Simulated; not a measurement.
MgO: single-point calculation

System: MgO (Cm, 8 atoms in the cell).
Method: DFT PBEsol, scalar-relativistic, plane waves, PAW, PAW set soft_1, no spin polarisation.

The structure derives from a Materials Project entry. Figures and captions count atoms from 1; the log counts them from 0 in places.

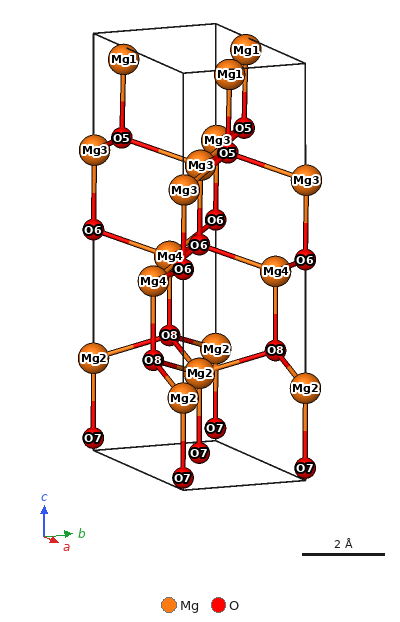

The structure as given in the input (ball-and-stick view of the cell 2 times as large as that of the calculation, set on its symmetry axes, seen slightly off an axis; atoms are numbered from 1 in the order of the input). An atom can appear more than once, as a periodic image. Near neighbours in the periodic cell (some may lie outside the picture): Mg has 4 O at 1.83 to 2.06 Å; O has 4 Mg at 1.83 to 2.06 Å.

**Input**
```yaml
crystal:
  lattice:
    - [3.255403447, 0.0, 0.0]
    - [-1.6277017235, 2.8192620847, 0.0]
    - [0.0, 0.0, 10.4160299547]
  atoms:
    - { symbol: Mg, position: [0.3354272306, 0.6708544613, 0.9695925587] }
    - { symbol: Mg, position: [3.90134e-05, 7.80268e-05, 0.2209429155] }
    - { symbol: Mg, position: [0.0111723997, 0.0223447995, 0.7209429155] }
    - { symbol: Mg, position: [0.6668966301, 0.3337932601, 0.4695925587] }
    - { symbol: O, position: [0.3161302502, 0.6322605004, 0.7799203897] }
    - { symbol: O, position: [-0.0008015854, -0.0016031707, 0.5295423161] }
    - { symbol: O, position: [-0.0026285782, -0.0052571565, 0.0295423161] }
    - { symbol: O, position: [0.6667377013, 0.3334754027, 0.2799203897] }
basis:
  ecutwfc: 520.0
kpoints:
  mp_grid: { grid: [9, 9, 4] }
hamiltonian:
  xc: pbesol
  pseudopotentials: { kind: paw, paw: { folder: soft_1 } }
scf:
  occupations: { method: gaussian, width: 0.05 }
output:
  forces: true
  stress: true
  eigenvalues: true
  write_density: true
  write_potential: true
  elf: true
  volumetric_format: npy
```

Machine: 2 threads of Arm Neoverse N1, 98 GiB of memory available, shared host.

Launched with:
```bash
dft run input.yaml --threads 2 --pin off --max-ram 4096MiB --backend cpu --events-out ev --progress --plain --runs-dir out
```

**Log**
```
Warning: [file] the record states the generating functional pbe (its physics header spells it `PBE`), which answers neither for hamiltonian.xc's functional nor for the pbesol family's — results may be inconsistent (PPs are generated against a specific XC)
Warning: [file] the record states the generating functional pbe (its physics header spells it `PBE`), which answers neither for hamiltonian.xc's functional nor for the pbesol family's — results may be inconsistent (PPs are generated against a specific XC)
Engine: dft, aarch64-unknown-linux-gnu
Pseudopotentials: kind: paw
Pseudopotential: Mg, paw, valence charge 10, recommended cutoff 420 eV (normal), [file]
Pseudopotential: O, paw, valence charge 6, recommended cutoff 420 eV (normal), [file]
Functional definition: PBEsol
  exchange = pbesol_x
  correlation = pbesol_c
Crystal: 8 atoms, lattice volume = 95.597 Å³
Basis set: ecut = 520 eV, 2535 PW (Γ), exchange–correlation on 50×50×160 points (8 copies of the dense FFT grid, shifted against one another)
Bands: 40, of which v1, the nominal top of the filled ones, is band 32 counted from 1 (31 counted from 0)
Symmetry: 2 space group operations
Space group: Cm (ITA 8), of the structure as read, at distance tolerance 4.6e-5 Å
k-points: 95 of 324 (time reversal used)
Non-local potential: Mg, projectors of the file, l = 0: 3, l = 1: 2, l = 2: 1
Non-local potential: O, projectors of the file, l = 0: 2, l = 1: 2, l = 2: 1
PAW form: soft (Blöchl's): semilocal exchange-correlation on the pseudo side does not see the compensation charge
PAW frozen core: Mg, regenerated for the run's functional, and the local potential with it (the file was generated under x = pbe(κ = 0.804, μ = 0.2195149727645171), c = pbe(β = 0.06672455060314922))
PAW frozen core: O, regenerated for the run's functional, and the local potential with it (the file was generated under x = pbe(κ = 0.804, μ = 0.2195149727645171), c = pbe(β = 0.06672455060314922))
PAW one-centre angular grid: Mg, 110 points (default); XC on 64 Gauss nodes
PAW one-centre angular grid: O, 110 points (default); XC on 64 Gauss nodes
Initial density: superposition of atomic densities (chi_scale 0.1, normalization cell, long waves kept (reshape's long-wave potential 0.00 eV rms))
Initial wavefunctions: pseudopotential atomic-orbital guess
Functional: x = pbesol(κ = 0.804, μ = 0.12345679012345678), c = pbesol(β = 0.046)
SCF iter   1: F=—  HF=-9902.942023 eV  |F-HF|=—  |Δ(HF+E_count)|=         —  Δρ=6.76e-2  dr2=3.41e0  ethr=3.10e-3  ⟨swp⟩=6.4  Hψ=17087  notcnv=0
preconditioner: auto → Resta (q_TF=auto, 2.552 Å⁻¹)  ε∞=3.3  [insulator: Δε(μ)=3.594 eV  Ē_g=14.129 eV  σ=0.050 eV  W_gap=1.00  n_scr=38 (ndim 8)  ℏωp=21.5 eV  f_vac=0.000  D(μ)=0.00/eV (n_scr^D=0)  ε∞_Penn≈3.3]
SCF iter   2: F=—  HF=-9902.370653 eV  |F-HF|=—  |Δ(HF+E_count)|=   5.71e-1  Δρ=3.54e-2  dr2=1.17e0  ethr=3.10e-3  ⟨swp⟩=2.7  Hψ=7394  notcnv=0  defer=361
SCF iter   3: F=—  HF=-9902.265998 eV  |F-HF|=—  |Δ(HF+E_count)|=   1.05e-1  Δρ=5.89e-3  dr2=4.30e-2  ethr=1.83e-3  ⟨swp⟩=3.0  Hψ=6497  notcnv=0  defer=361
SCF iter   4: F=—  HF=-9902.269838 eV  |F-HF|=—  |Δ(HF+E_count)|=   3.84e-3  Δρ=1.39e-3  dr2=1.41e-3  ethr=6.72e-5  ⟨swp⟩=3.0  Hψ=6842  notcnv=0  defer=361
SCF iter   5: F=—  HF=-9902.271437 eV  |F-HF|=—  |Δ(HF+E_count)|=   1.60e-3  Δρ=2.73e-4  dr2=5.13e-5  ethr=2.21e-6  ⟨swp⟩=2.0  Hψ=4579  notcnv=0  defer=361
SCF iter   6: F=—  HF=-9902.271537 eV  |F-HF|=—  |Δ(HF+E_count)|=   1.00e-4  Δρ=6.57e-5  dr2=2.61e-6  ethr=8.02e-8  ⟨swp⟩=2.0  Hψ=5092  notcnv=0  defer=361
SCF iter   7: F=—  HF=-9902.271541 eV  |F-HF|=—  |Δ(HF+E_count)|=   3.66e-6  Δρ=1.30e-5  dr2=1.40e-7  ethr=4.09e-9  ⟨swp⟩=2.0  Hψ=5940  notcnv=0  defer=361
SCF iter   8: F=-9902.271541 eV  HF=-9902.271541 eV  |F-HF|=6.50e-9  |Δ(HF+E_count)|=   7.84e-8  Δρ=4.63e-6  dr2=1.58e-8  ethr=1.56e-10  ⟨swp⟩=15.2  Hψ=31043  notcnv=0
SCF 1 converged in 8 iterations: F = -9902.271541 eV  dr2 = 1.58e-8
  greatest PAW one-centre occupation: 1.000 electrons in one spin orbital (limit 2), on the Mg atom at site 2 (counted from 0), in its partial waves of l = 0
SCF converged after 8 iterations
Free energy (F): -9902.271541 eV
Harris-Foulkes:  -9902.271541 eV  (|F-HF|=6.50e-9)
Internal energy: -9902.271541 eV  (E = F + TS)
E sigma→0 (E₀):  -9902.271541 eV
Fermi energy:    6.257980 eV
--- Per-component energies (eV) ---
  E_band       = -1347.388922
  E_kinetic    = 964.076520
  E_local      = -7845.913967  (includes V_loc(G=0)·N_el)
  E_nonlocal   = 991.992466
  E_hartree    = 2692.644034
  E_xc         = -393.934665
  E_vxc        = -507.158482  (∫ρ·V_xc dr)
  E_paw        = -1784.174486  (= ΣΔE_a)
  E_vpaw       = -335.676633  (= ΣTr[D̂ρ^β])
  E_aug_tail   = 0.000872  (compensation charges beyond the density's cutoff)
  E_ewald      = -4527.338918
  E_core_change = 0.376601  (= ΣΔE_core)
  E_smearing   = -0.000000  (= −TS)
  E_closure    = 0.000000  (closes the sum)
  Σ components = -9902.271541   (vs F -9902.271541, Δ=0.00e0)
--- Forces (eV/Å), atoms counted from 1 ---
  atom   1  Mg     0.00000000    -0.25711053    -0.03064085
  atom   2  Mg     0.00000000    -0.00469366    -0.00193365
  atom   3  Mg     0.00000000    -1.94563036    -0.28874377
  atom   4  Mg     0.00000000    -0.03134968    -0.00343771
  atom   5  O      0.00000000     1.96915491     0.30264985
  atom   6  O      0.00000000     0.06802378     0.00910876
  atom   7  O      0.00000000     0.20806509     0.01104408
  atom   8  O      0.00000000    -0.00648221     0.00201097
  max |Σ_I F_I| component: 5.77e-5 eV/Å
--- Stress (GPa, compression-positive) ---
       -1.233256       0.000000       0.000000
        0.000000       2.975531       1.842765
        0.000000       1.842764       0.215367
  P = ⅓ Tr σ = 0.6525 GPa (6.525 kbar)
--- Band table (eV; the first three rows and the last of 95) ---
  k-point 0: bands = ["-66.6819", "-66.6800", "-66.6792", "-66.6602", "-33.6638", "-33.6462", "-33.6355", "-33.6243", "-33.6238", "-33.6217", "-33.6206", "-33.6185", "-33.6185", "-33.6151", "-33.6120", "-33.5887", "-11.3694", "-11.0238", "-11.0104", "-10.6375", "1.4054", "2.5877", "2.6504", "4.1212", "4.1959", "4.2408", "4.2795", "4.3072", "4.3374", "4.3995", "4.4391", "4.5341", "7.9819", "10.3177", "10.4403", "13.0469", "14.2423", "17.2388", "17.7005", "18.8219"]
  k-point 1: bands = ["-66.6818", "-66.6800", "-66.6792", "-66.6602", "-33.6626", "-33.6500", "-33.6326", "-33.6241", "-33.6237", "-33.6216", "-33.6209", "-33.6185", "-33.6182", "-33.6152", "-33.6128", "-33.5887", "-11.3434", "-11.1550", "-10.8753", "-10.6675", "1.4882", "2.1159", "3.2005", "4.1230", "4.2003", "4.2217", "4.2657", "4.3018", "4.3365", "4.3505", "4.4051", "4.4354", "8.2271", "9.5758", "11.1797", "12.6496", "14.6714", "16.3997", "18.6135", "18.8919"]
  k-point 2: bands = ["-66.6818", "-66.6800", "-66.6792", "-66.6602", "-33.6606", "-33.6536", "-33.6303", "-33.6239", "-33.6236", "-33.6214", "-33.6212", "-33.6184", "-33.6179", "-33.6153", "-33.6138", "-33.5887", "-11.2707", "-11.2668", "-10.7531", "-10.7506", "1.7297", "1.7317", "3.7890", "3.8055", "4.1378", "4.2061", "4.2111", "4.2530", "4.3521", "4.3618", "4.3857", "4.4310", "8.8166", "8.8316", "11.9405", "11.9543", "15.4589", "15.4819", "19.0517", "19.1280"]
  k-point 94: bands = ["-66.6796", "-66.6783", "-66.6780", "-66.6586", "-33.6564", "-33.6541", "-33.6483", "-33.6458", "-33.6381", "-33.6366", "-33.6313", "-33.6308", "-33.6294", "-33.6273", "-33.6146", "-33.5988", "-10.7448", "-10.7333", "-10.5018", "-10.4977", "2.0749", "2.0846", "2.1934", "2.2229", "3.2156", "3.2441", "3.4685", "3.5348", "3.7311", "3.7386", "4.2282", "4.2842", "11.7943", "11.8468", "12.3182", "12.3581", "15.0249", "15.0547", "15.9091", "16.0351"]
```

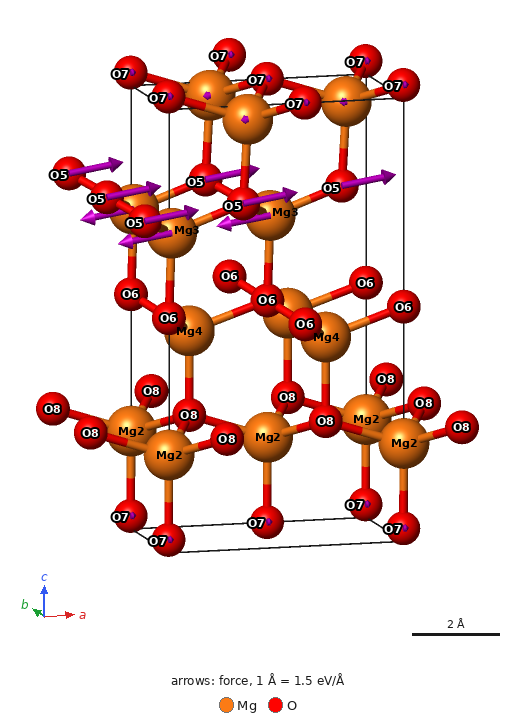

Forces on the atoms as pink arrows (ball-and-stick view of the cell 2 times as large as that of the calculation, set on its symmetry axes, seen slightly off an axis; bonded neighbours outside the cell are drawn too; atoms are numbered from 1 in the order of the input); the smallest are left out. The largest act on O5 (1.99 eV/Å); Mg3 (1.97 eV/Å). The geometry is not a stationary point of this energy.

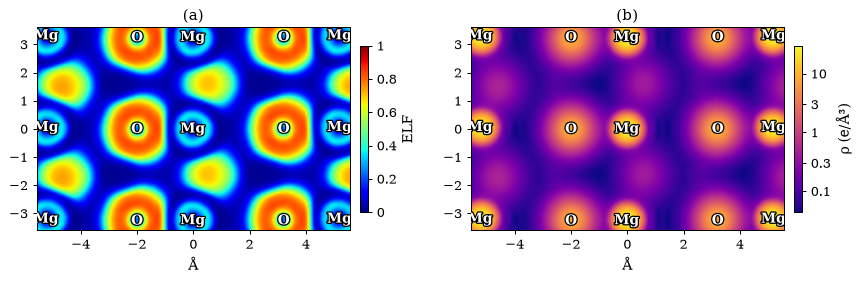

(a) ELF; (b) valence pseudo-density on the (110) plane of the conventional cell. The section cuts through Mg and O sites. Mg–O (1.99 Å): the density is about 0.45 e/Å³ at the midpoint; the ELF is about 0.40 at the midpoint. Away from the nuclei the density in this plane falls to 0.04 e/Å³ at its lowest. In a PAW calculation such maps are meaningful between the atoms, not at the nuclei.

**Key numbers**

```tsv
quantity	value
outcome	converged
space group (tolerance 0.01 Å)	Cm (8)
electrons treated	64
free energy	−9902.2715 eV
Fermi energy	6.258 eV
gap on the k-point mesh	3.45 eV
pressure	0.65 GPa
largest force (length of the vector)	1.992 eV/Å
wall time	52 s (CPU time 1.7 min)
peak memory	0.56 GiB
```

**Notes**

The program warns: the PAW datasets were made with another functional.
